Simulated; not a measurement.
# Ta_Mg (+1) in a 72-atom cell of MgF2 (P4_2/mnm)

One charge state (+1) of a substitutional impurity in MgF2 (P4_2/mnm), run in a cell of 72 host atoms with 1 Mg taken out and 1 Ta put in.

Main program and level: unnamed code; plane-wave PAW DFT, PBEsol; relaxation and single points of a defect supercell at fixed charge in a uniform background.

### 1. Starting point

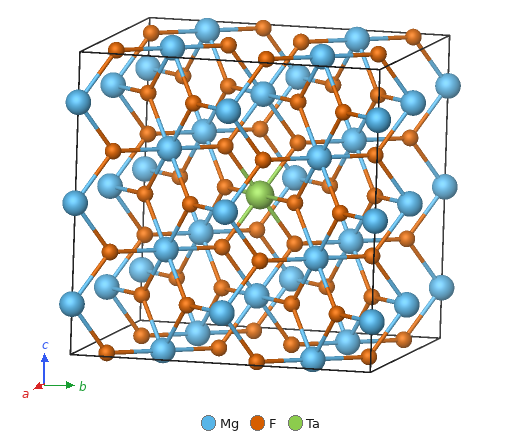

The cell as given, slightly off an axis (magnesium blue, fluorine orange, tantalum green). Some periodic images of atoms are drawn too.

The cell holds 72 atoms: 23 Mg, 48 F and 1 Ta. Cell: a = 9.279 Å, b = 9.279 Å, c = 9.191 Å, α = 90.0°, β = 90.0°, γ = 90.0°. It derives from MgF2 (space group P4_2/mnm). Nearest the centre at fractional (0.500, 0.500, 0.667): Ta68 at 0.00 Å, F15 at 1.99 Å, F71 at 1.99 Å, F28 at 2.00 Å, F54 at 2.00 Å, F34 at 2.00 Å, F48 at 2.00 Å, Mg62 at 3.06 Å. The cell carries charge +1.

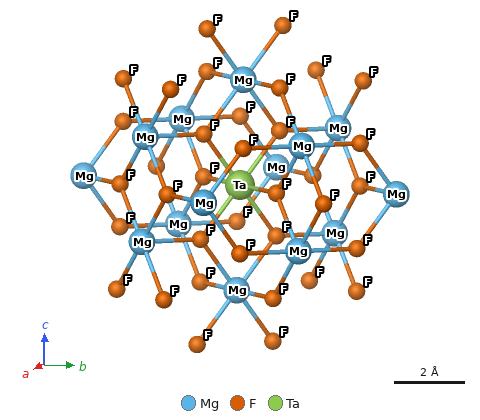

The atoms within 5 Å of the centre.

The host's dielectric constants go in as inputs: (2.03, 2.03, 2.06) for the electrons alone, (5.73, 5.73, 4.84) with the ions, from a response run on this crystal (DFPT, PBEsol) at that run's own cell.

The cell's shortest repeat is 9.2 Å.

The run is spin-polarised, with the moment locked to 2 μB.

### 2. Relaxation, PBEsol

Each atom starts 0.05 Å or so off its site in a random direction: a symmetric start keeps its symmetry, and would miss off-centre moves and Jahn–Teller distortions. Forces are taken at one point at (¼, ¼, ¼). The cell holds 1 electron fewer than the neutral one, with a uniform background that keeps it neutral on the whole. The moment is locked at 2 μB to get this spin state; other moments, where tried, are runs of their own.

The input, qp1_M2.relax/input.yaml:

```yaml
crystal:
  lattice:
    - [9.27873723, 0.0, 0.0]
    - [0.0, 9.27873723, 0.0]
    - [0.0, 0.0, 9.19092355]
  atoms:
    - { symbol: Mg, position: [0.25, 0.25, 0.16666667] }
    - { symbol: Mg, position: [0.0, 0.0, 0.0] }
    - { symbol: F, position: [0.34826869, 0.34826869, 0.0] }
    - { symbol: F, position: [0.40173131, 0.09826869, 0.16666667] }
    - { symbol: F, position: [0.15173131, 0.15173131, 0.0] }
    - { symbol: F, position: [0.09826869, 0.40173131, 0.16666667] }
    - { symbol: Mg, position: [0.25, 0.25, 0.5] }
    - { symbol: Mg, position: [0.0, 0.0, 0.33333333] }
    - { symbol: F, position: [0.34826869, 0.34826869, 0.33333333] }
    - { symbol: F, position: [0.40173131, 0.09826869, 0.5] }
    - { symbol: F, position: [0.15173131, 0.15173131, 0.33333333] }
    - { symbol: F, position: [0.09826869, 0.40173131, 0.5] }
    - { symbol: Mg, position: [0.25, 0.25, 0.83333333] }
    - { symbol: Mg, position: [0.0, 0.0, 0.66666667] }
    - { symbol: F, position: [0.34826869, 0.34826869, 0.66666667] }
    - { symbol: F, position: [0.40173131, 0.09826869, 0.83333333] }
    - { symbol: F, position: [0.15173131, 0.15173131, 0.66666667] }
    - { symbol: F, position: [0.09826869, 0.40173131, 0.83333333] }
    - { symbol: Mg, position: [0.25, 0.75, 0.16666667] }
    - { symbol: Mg, position: [0.0, 0.5, 0.0] }
    - { symbol: F, position: [0.34826869, 0.84826869, 0.0] }
    - { symbol: F, position: [0.40173131, 0.59826869, 0.16666667] }
    - { symbol: F, position: [0.15173131, 0.65173131, 0.0] }
    - { symbol: F, position: [0.09826869, 0.90173131, 0.16666667] }
    - { symbol: Mg, position: [0.25, 0.75, 0.5] }
    - { symbol: Mg, position: [0.0, 0.5, 0.33333333] }
    - { symbol: F, position: [0.34826869, 0.84826869, 0.33333333] }
    - { symbol: F, position: [0.40173131, 0.59826869, 0.5] }
    - { symbol: F, position: [0.15173131, 0.65173131, 0.33333333] }
    - { symbol: F, position: [0.09826869, 0.90173131, 0.5] }
    - { symbol: Mg, position: [0.25, 0.75, 0.83333333] }
    - { symbol: Mg, position: [0.0, 0.5, 0.66666667] }
    - { symbol: F, position: [0.34826869, 0.84826869, 0.66666667] }
    - { symbol: F, position: [0.40173131, 0.59826869, 0.83333333] }
    - { symbol: F, position: [0.15173131, 0.65173131, 0.66666667] }
    - { symbol: F, position: [0.09826869, 0.90173131, 0.83333333] }
    - { symbol: Mg, position: [0.75, 0.25, 0.16666667] }
    - { symbol: Mg, position: [0.5, 0.0, 0.0] }
    - { symbol: F, position: [0.84826869, 0.34826869, 0.0] }
    - { symbol: F, position: [0.90173131, 0.09826869, 0.16666667] }
    - { symbol: F, position: [0.65173131, 0.15173131, 0.0] }
    - { symbol: F, position: [0.59826869, 0.40173131, 0.16666667] }
    - { symbol: Mg, position: [0.75, 0.25, 0.5] }
    - { symbol: Mg, position: [0.5, 0.0, 0.33333333] }
    - { symbol: F, position: [0.84826869, 0.34826869, 0.33333333] }
    - { symbol: F, position: [0.90173131, 0.09826869, 0.5] }
    - { symbol: F, position: [0.65173131, 0.15173131, 0.33333333] }
    - { symbol: F, position: [0.59826869, 0.40173131, 0.5] }
    - { symbol: Mg, position: [0.75, 0.25, 0.83333333] }
    - { symbol: Mg, position: [0.5, 0.0, 0.66666667] }
    - { symbol: F, position: [0.84826869, 0.34826869, 0.66666667] }
    - { symbol: F, position: [0.90173131, 0.09826869, 0.83333333] }
    - { symbol: F, position: [0.65173131, 0.15173131, 0.66666667] }
    - { symbol: F, position: [0.59826869, 0.40173131, 0.83333333] }
    - { symbol: Mg, position: [0.75, 0.75, 0.16666667] }
    - { symbol: Mg, position: [0.5, 0.5, 0.0] }
    - { symbol: F, position: [0.84826869, 0.84826869, 0.0] }
    - { symbol: F, position: [0.90173131, 0.59826869, 0.16666667] }
    - { symbol: F, position: [0.65173131, 0.65173131, 0.0] }
    - { symbol: F, position: [0.59826869, 0.90173131, 0.16666667] }
    - { symbol: Mg, position: [0.75, 0.75, 0.5] }
    - { symbol: Mg, position: [0.5, 0.5, 0.33333333] }
    - { symbol: F, position: [0.84826869, 0.84826869, 0.33333333] }
    - { symbol: F, position: [0.90173131, 0.59826869, 0.5] }
    - { symbol: F, position: [0.65173131, 0.65173131, 0.33333333] }
    - { symbol: F, position: [0.59826869, 0.90173131, 0.5] }
    - { symbol: Mg, position: [0.75, 0.75, 0.83333333] }
    - { symbol: Ta, position: [0.5, 0.5, 0.66666667] }
    - { symbol: F, position: [0.84826869, 0.84826869, 0.66666667] }
    - { symbol: F, position: [0.90173131, 0.59826869, 0.83333333] }
    - { symbol: F, position: [0.65173131, 0.65173131, 0.66666667] }
    - { symbol: F, position: [0.59826869, 0.90173131, 0.83333333] }
  host:
    repeats: [2, 2, 3]
    atoms:
      - { symbol: Mg, position: [0.5, 0.5, 0.5] }
      - { symbol: Mg, position: [0.0, 0.0, 0.0] }
      - { symbol: F, position: [0.69653738, 0.69653738, 0.0] }
      - { symbol: F, position: [0.80346262, 0.19653738, 0.5] }
      - { symbol: F, position: [0.30346262, 0.30346262, 0.0] }
      - { symbol: F, position: [0.19653738, 0.80346262, 0.5] }
total_charge: 1
basis:
  ecutwfc: 420
  xc_grid: 2
hamiltonian:
  xc: pbesol
  pseudopotentials: { kind: paw, paw: { folder: soft_1 }, xc_functional: pbe }
kpoints:
  mp_grid: { grid: [1, 1, 1], shift: [0.25, 0.25, 0.25] }
magnetization:
  spin_polarized: true
  initial_magnetization: 2
  spin_locking: { lock_magnetization: hard }
scf:
  occupations: { method: fixed }
  max_iter: 60
output:
  forces: true
  charged_corrections:
    epsilon: [2.03, 2.03, 2.06]
    static_epsilon: [5.73, 5.73, 4.84]
    defect_position: [0.5, 0.5, 0.666667]
relax:
  f_tol: 0.02
  max_steps: 80
  random_displacement: { amplitude: 0.05, seed: 7571 }
checkpoint:
  write: "../qp1_M2.relax.run"
  compress: false
  write_wavefunctions: true
  write_every: 100000
```

Run with:

```console
$ dft run input.yaml --threads 4 --pin off --max-ram 15073MiB --backend cpu --events-out ev --progress --plain --runs-dir out
```

Numbers of over 12 decimals in the logs are rounded to 6 here.

What it wrote:

```text
[... repeated set-up lines and file paths are left out, and long positions are rounded to six places ...]
Engine: dft, x86_64-unknown-linux-gnu
Pseudopotentials: kind: paw
Pseudopotential: Mg, paw, valence charge 10, recommended cutoff 420 eV (normal), soft_1/Mg.paw
Pseudopotential: F, paw, valence charge 7, recommended cutoff 420 eV (normal), soft_1/F.paw
Pseudopotential: Ta, paw, valence charge 13, recommended cutoff 420 eV (normal), soft_1/Ta.paw
Functional definition: PBEsol
  exchange = pbesol_x
  correlation = pbesol_c
Crystal: 72 atoms, lattice volume = 791.292 Å³
Basis set: ecut = 420 eV, 15483 PW (Γ), exchange–correlation on 128×128×128 points (8 copies of the dense FFT grid, shifted against one another)
Bands: 362, of which v1, the nominal top of the filled ones, is band 289 counted from 1 (288 counted from 0)
Symmetry: 1 space group operations
k-points: 1
Non-local potential: Mg, projectors of the file, l = 0: 3, l = 1: 2, l = 2: 1
Non-local potential: F, projectors of the file, l = 0: 2, l = 1: 2, l = 2: 1
Non-local potential: Ta, projectors of the file, l = 0: 3, l = 1: 2, l = 2: 2, l = 3: 1
PAW form: soft (Blöchl's): semilocal exchange-correlation on the pseudo side does not see the compensation charge
PAW frozen core: Mg, regenerated for the run's functional, and the local potential with it (the file was generated under x = pbe(κ = 0.804, μ = 0.219515), c = pbe(β = 0.066725))
PAW frozen core: F, regenerated for the run's functional, and the local potential with it (the file was generated under x = pbe(κ = 0.804, μ = 0.219515), c = pbe(β = 0.066725))
PAW frozen core: Ta, regenerated for the run's functional, and the local potential with it (the file was generated under x = pbe(κ = 0.804, μ = 0.219515), c = pbe(β = 0.066725))
PAW one-centre angular grid: Mg, 110 points (default); XC on 64 Gauss nodes
PAW one-centre angular grid: F, 110 points (default); XC on 64 Gauss nodes
PAW one-centre angular grid: Ta, 590 points (default); XC on 64 Gauss nodes
Initial density: superposition of atomic densities (chi_scale 0.1, normalization cell, long waves kept (reshape's long-wave potential 0.23 eV rms))
Starting moments: Σ|m| = 2 μB on 72 of 72 sites
Initial wavefunctions: pseudopotential atomic-orbital guess
Functional: x = pbesol(κ = 0.804, μ = 0.123457), c = pbesol(β = 0.046)
SCF iter   1: F=—  HF=-92353.764608 eV  |F-HF|=—  |Δ(HF+E_count)|=         —  Δρ=6.22e-2 (↑6.22e-2 ↓6.01e-2)  dr2=8.35e1  dr2_m=9.78e-1  M=2.000 μB ∫|m|=2.155 μB  β_m=0.30  ethr=3.10e-3  ⟨swp⟩=5.0  Hψ=2156  notcnv=0  defer=138
preconditioner: auto → Resta (q_TF=auto, 2.589 Å⁻¹)  ε∞=3.1  [insulator: Δε(μ)=0.040 eV  Ē_g=18.073 eV  n_scr=250 (ndim 8)  ℏωp=25.9 eV  f_vac=0.003  ε∞_Penn≈3.1]
spin=Collinear: Resta preconditioning applied to the charge; magnetization (m = ρ↑ − ρ↓) channel mixes plain (no charge-response kernel on spin).
SCF iter   2: F=—  HF=-92335.064388 eV  |F-HF|=—  |Δ(HF+E_count)|=    1.87e1  Δρ=3.59e-2 (↑3.59e-2 ↓3.55e-2)  dr2=3.06e1  dr2_m=5.01e-1  M=2.000 μB ∫|m|=2.150 μB  β_m=0.48  ethr=3.10e-3  ⟨swp⟩=3.0  Hψ=1319  notcnv=0  defer=138
SCF iter   3: F=—  HF=-92327.043109 eV  |F-HF|=—  |Δ(HF+E_count)|=    8.02e0  Δρ=1.15e-2 (↑1.15e-2 ↓1.15e-2)  dr2=4.56e0  dr2_m=4.29e-2  M=2.000 μB ∫|m|=2.113 μB  β_m=0.60  ethr=3.10e-3  ⟨swp⟩=2.5  Hψ=1246  notcnv=0  defer=142
SCF iter   4: F=—  HF=-92326.052529 eV  |F-HF|=—  |Δ(HF+E_count)|=   9.91e-1  Δρ=3.49e-3 (↑3.48e-3 ↓3.49e-3)  dr2=3.56e-1  dr2_m=2.70e-3  M=2.000 μB ∫|m|=2.067 μB  β_m=0.64  ethr=7.88e-4  ⟨swp⟩=2.5  Hψ=1173  notcnv=0  defer=141
SCF iter   5: F=—  HF=-92326.025258 eV  |F-HF|=—  |Δ(HF+E_count)|=   2.73e-2  Δρ=1.56e-3 (↑1.56e-3 ↓1.44e-3)  dr2=5.31e-2  dr2_m=7.26e-4  M=2.000 μB ∫|m|=2.061 μB  β_m=0.66  ethr=6.16e-5  ⟨swp⟩=3.0  Hψ=1415  notcnv=0  defer=142
SCF iter   6: F=—  HF=-92326.034547 eV  |F-HF|=—  |Δ(HF+E_count)|=   9.29e-3  Δρ=5.82e-4 (↑5.82e-4 ↓4.76e-4)  dr2=5.74e-3  dr2_m=2.37e-4  M=2.000 μB ∫|m|=2.058 μB  β_m=0.80  ethr=9.19e-6  ⟨swp⟩=2.5  Hψ=1071  notcnv=0  defer=142
SCF iter   7: F=—  HF=-92326.042210 eV  |F-HF|=—  |Δ(HF+E_count)|=   7.66e-3  Δρ=3.50e-4 (↑3.50e-4 ↓1.89e-4)  dr2=1.09e-3  dr2_m=1.41e-4  M=2.000 μB ∫|m|=2.058 μB  β_m=0.70  ethr=9.93e-7  ⟨swp⟩=2.0  Hψ=1190  notcnv=0  defer=142
SCF iter   8: F=—  HF=-92326.042303 eV  |F-HF|=—  |Δ(HF+E_count)|=   9.31e-5  Δρ=1.23e-4 (↑1.23e-4 ↓6.36e-5)  dr2=1.52e-4  dr2_m=1.95e-5  M=2.000 μB ∫|m|=2.058 μB  β_m=0.76  ethr=1.88e-7  ⟨swp⟩=2.0  Hψ=1122  notcnv=0  defer=142
SCF iter   9: F=—  HF=-92326.042399 eV  |F-HF|=—  |Δ(HF+E_count)|=   9.59e-5  Δρ=2.01e-5 (↑2.01e-5 ↓1.75e-5)  dr2=7.50e-6  dr2_m=2.44e-7  M=2.000 μB ∫|m|=2.058 μB  β_m=0.81  ethr=1.73e-9  ⟨swp⟩=3.0  Hψ=2413  notcnv=0
SCF iter  10: F=—  HF=-92326.042408 eV  |F-HF|=—  |Δ(HF+E_count)|=   9.11e-6  Δρ=2.79e-5 (↑2.79e-5 ↓1.19e-5)  dr2=5.30e-6  dr2_m=1.14e-6  M=2.000 μB ∫|m|=2.058 μB  β_m=0.79  ethr=1.30e-9  ⟨swp⟩=3.0  Hψ=1773  notcnv=0
SCF iter  11: F=—  HF=-92326.042409 eV  |F-HF|=—  |Δ(HF+E_count)|=   7.65e-7  Δρ=2.57e-5 (↑2.57e-5 ↓5.84e-6)  dr2=3.61e-6  dr2_m=1.07e-6  M=2.000 μB ∫|m|=2.058 μB  β_m=0.90  ethr=9.17e-10  ⟨swp⟩=3.0  Hψ=1758  notcnv=0
[...]
relax step   4: F+E_penalty+E_count = -92327.04345154 eV  Δ(F+E_penalty+E_count) = +3.664e-1 eV  max|allowed force component| = 1.423e0 eV/Å  Δτ_max = 0.1815 Å  (7 SCF iters, dr2 threshold 4.67e-6 eV, rejected (line search))
relax step   5: F+E_penalty+E_count = -92327.45689428 eV  Δ(F+E_penalty+E_count) = -4.706e-2 eV  max|allowed force component| = 1.123e-1 eV/Å  Δτ_max = 0.0307 Å  (8 SCF iters, accepted)
relax step   6: F+E_penalty+E_count = -92327.38103401 eV  Δ(F+E_penalty+E_count) = +7.586e-2 eV  max|allowed force component| = 6.240e-1 eV/Å  Δτ_max = 0.0624 Å  (7 SCF iters, dr2 threshold 1.00e-6 eV, rejected (line search))
relax step   7: F+E_penalty+E_count = -92327.46221692 eV  Δ(F+E_penalty+E_count) = -5.323e-3 eV  max|allowed force component| = 2.817e-2 eV/Å  Δτ_max = 0.0147 Å  (9 SCF iters, accepted)
[...]
relax step   8: F+E_penalty+E_count = -92327.46265591 eV  Δ(F+E_penalty+E_count) = -4.390e-4 eV  max|allowed force component| = 1.425e-2 eV/Å  Δτ_max = 0.0044 Å  (6 SCF iters, accepted)
NSCF: frozen V_eff on 1 k-points
the band table was solved once a step of the walk had ended and its energy, with any forces and stress, was formed, with the checks that follow a solve (2979 applications of the Hamiltonian). They found nothing against the state; [...]
SCF converged after 6 iterations
Stability checked in part: among states of this total moment the steps that led to this state did not find it unstable. No probe was made; neither looks for a lower state of another moment (fixed_total_moment; see scf.lower_state_search)
Magnetization: 2.0000 μB (290.0000 up, 288.0000 down)
Absolute magnetization: 2.0819 μB (∫|ρ↑−ρ↓|, with the PAW one-centre terms)
Spin contamination: 0.0036 ħ² per cell (⟨S²⟩ above its minimum at these occupations)
Per-site moments (μB) at R_I (Å): [(5.501445283753344e-6, 0.819805), (2.813455850708627e-6, 0.814629), (6.042573845459624e-5, 0.822342), [... 69 left out ...]
Free energy (F): -92327.462656 eV
Harris-Foulkes:  -92327.462656 eV  (|F-HF|=1.19e-9)
Internal energy: -92327.462656 eV  (E = F + TS)
E sigma→0 (E₀):  -92327.462656 eV
Fermi energy:    8.022941 (↑ 8.022941, ↓ 2.443496) eV
--- Per-component energies (eV) ---
  E_band       = -9674.711308
  E_kinetic    = 11563.685763
  E_local      = -65331.679204  (includes V_loc(G=0)·N_el)
  E_nonlocal   = 8683.309400
  E_hartree    = 22867.147470
  E_xc         = -4590.836517
  E_vxc        = -5751.246363  (∫ρ·V_xc dr)
  E_paw        = -24365.355484  (= ΣΔE_a)
  E_vpaw       = -4573.106434  (= ΣTr[D̂ρ^β])
  E_aug_tail   = 0.030340  (compensation charges beyond the density's cutoff)
  E_ewald      = -41157.369218
  E_core_change = 3.604794  (= ΣΔE_core)
  E_smearing   = -0.000000  (= −TS)
  E_closure    = 0.000000  (closes the sum)
  E_deformation_potential = 13.144158  (in the stress; not in F)
  Σ components = -92327.462656   (vs F -92327.462656, Δ=0.00e0)
--- Forces (eV/Å), atoms counted from 1 ---
  atom   1  Mg    -0.00034907    -0.00203728     0.00303310
  atom   2  Mg    -0.00283886    -0.00087495    -0.00477580
  [... 12 atoms left out ...]
  atom  15  F     -0.00361262    -0.00289015    -0.00061412
  [... 12 atoms left out ...]
  atom  28  F      0.00251672    -0.00503588     0.00449263
  [... 5 atoms left out ...]
  atom  34  F     -0.00328566     0.00340550     0.01424789
  atom  35  F      0.00094719    -0.00083754     0.00014912
  [... 12 atoms left out ...]
  atom  48  F      0.00304316    -0.00322522    -0.01211027
  [... 5 atoms left out ...]
  atom  54  F     -0.00197441     0.00539993    -0.00415518
  [... 1 atom left out ...]
  atom  56  Mg    -0.00065816    -0.00562286     0.00778385
  [... 5 atoms left out ...]
  atom  62  Mg     0.00057940    -0.00139515    -0.00390739
  [... 5 atoms left out ...]
  atom  68  Ta    -0.00074136     0.00217358    -0.00325051
  [... 2 atoms left out ...]
  atom  71  F      0.00271728     0.00127913     0.00003086
  [... 1 atom left out ...]
  max |Σ_I F_I| component: 6.65e-6 eV/Å
--- Charged-cell corrections in eV (Makov–Payne, q = +1.000 e, ε = [5.730, 5.730, 4.840]) ---
  F (periodic)     = -92327.462656  (uncorrected; the corrections below are reported, never added to it)
  E_corr1          = +0.406973  (monopole, q²α_M/2ε̄L, of the cell on which ε is isotropic)
  F Makov-Payne    = -92327.055683  (F + E_corr1; no measured alignment; for a localised charge, not one spread in a band: unchecked)
  no potential alignment in this run, which stands beside a crystal: run the host's input off dft write-host-input, and read the two finished runs by dft place-levels (neither reads a slab, a wire or a sheet, whose cell leaves a vacuum)
--- Band table (eV) ---
  k-point 0 ↑: bands = ["-68.0454", "-68.0429", "-67.9795", "-67.9792", [... 354 left out ...] "18.0133", "18.0370", "18.0775", "18.1205"]
  k-point 0 ↓: bands = ["-68.0445", "-68.0420", "-67.9793", "-67.9790", [... 354 left out ...] "18.0365", "18.0667", "18.0912", "18.1322"]
--- Relaxed structure (8 steps of the walk, 6 accepted, 0 SCFs on fresh bases) ---
  F+E_penalty+E_count = -92327.46265591 eV   max|allowed force component| = 1.425e-2 eV/Å
  atoms:
    - { symbol: Mg, position: [0.250379, 0.250198, 0.166418] }
    - { symbol: Mg, position: [-0.000871, 0.000365, 0.001511] }
    [... 12 atoms left out ...]
    - { symbol: F, position: [0.344866, 0.344205, 0.666579] }
    [... 12 atoms left out ...]
    - { symbol: F, position: [0.400470, 0.600045, 0.485623] }
    [... 5 atoms left out ...]
    - { symbol: F, position: [0.403020, 0.596436, 0.840124] }
    - { symbol: F, position: [0.155537, 0.649121, 0.666316] }
    [... 12 atoms left out ...]
    - { symbol: F, position: [0.596751, 0.402811, 0.492519] }
    [... 5 atoms left out ...]
    - { symbol: F, position: [0.599257, 0.399173, 0.847160] }
    [... 1 atom left out ...]
    - { symbol: Mg, position: [0.501367, 0.498133, 0.008933] }
    [... 5 atoms left out ...]
    - { symbol: Mg, position: [0.498341, 0.501227, 0.323757] }
    [... 5 atoms left out ...]
    - { symbol: Ta, position: [0.499885, 0.499555, 0.666357] }
    [... 2 atoms left out ...]
    - { symbol: F, position: [0.654828, 0.655009, 0.666178] }
    [... 1 atom left out ...]
```

Run time: 5.3 min. Hardware: 4 threads of Intel Xeon Platinum 8259CL at 2.50GHz (Skylake/Cascade Lake), shared host; peak memory 3.3 GiB.

Relaxation path:

```csv
step,energy less that of the first step (eV),largest force component (eV/Å)
1,0.0000,1.7184
2,-0.8689,0.8581
3,-1.3674,0.2422
4,-1.0010,1.4229
5,-1.4145,0.1123
6,-1.3386,0.6240
7,-1.4198,0.0282
8,-1.4202,0.0142
```

Relaxation steps 4, 6 were tried and not accepted.

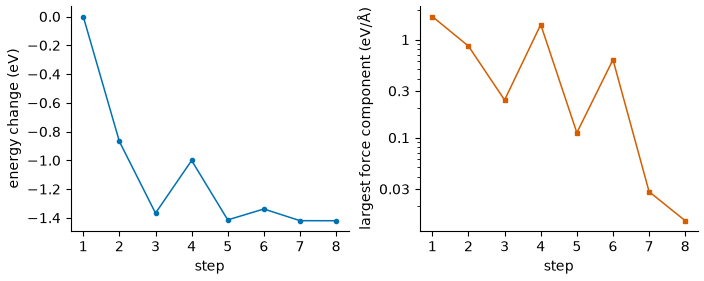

Energy and largest force along the relaxation.

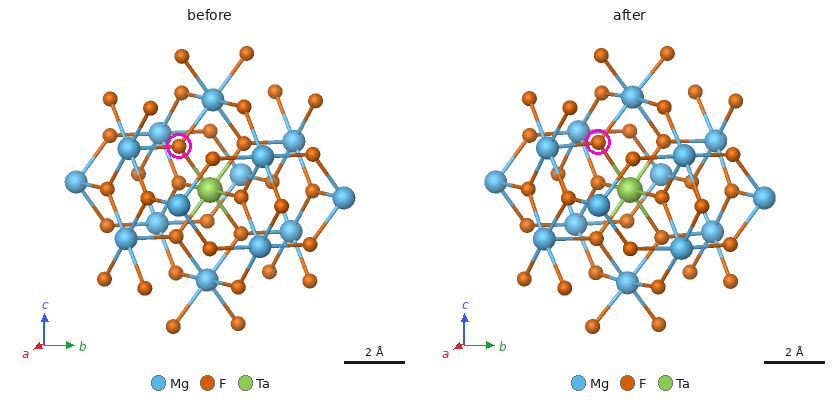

Before and after: the atoms that start within 5 Å of the centre. F54, which moves most, is ringed if it is among them.

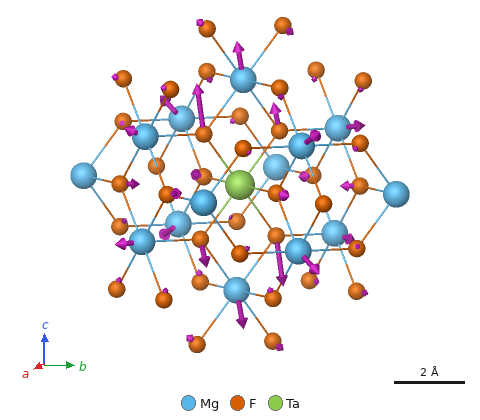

Displacements in the relaxation from the typed sites near the centre, exaggerated, the mean shift taken out; the longest in the cell stands for 0.13 Å.

The atoms that moved most (Å, from the sites as typed, ahead of the random displacement, the mean shift of all atoms taken out):

```csv
atom,dx,dy,dz,length
F54,0.011,-0.020,0.130,0.132
F28,-0.010,0.020,-0.129,0.131
Mg13,-0.053,-0.062,0.042,0.091
Mg61,0.053,0.061,-0.042,0.091
Mg7,-0.061,-0.054,-0.040,0.091
Mg67,0.061,0.054,0.040,0.090
Mg62,-0.014,0.015,-0.085,0.088
Mg56,0.014,-0.014,0.085,0.087
```

The largest force component ends at 0.0142 eV/Å, within the tolerance of 0.02 eV/Å. The energy fell by 1.42 eV, counted from the randomly displaced start.

Neighbours of Ta68 at the end:

```csv
atom,distance (Å)
F15,2.036
F71,2.037
F48,2.041
F34,2.041
F54,2.116
F28,2.117
Mg56,3.149
Mg62,3.149
```

(Part 1 of 2 ends here.)

[Logs are printed without paths, hosts, clocks, repeated set-up lines and the standing remarks that a program may print on its own settings, such as how far it seeks lower states.]

[Hosts, paths, dates, database ids (printed as entryN), source tags and the programs' standing remarks are cut or masked in the printed files.]

[A defect's name tells the site on which it was built; relaxed atoms can leave that site.]

[For some hosts the program warned that the k-mesh of the response run may be too coarse for force constants and the static dielectric constant; such warnings are not shown here.]
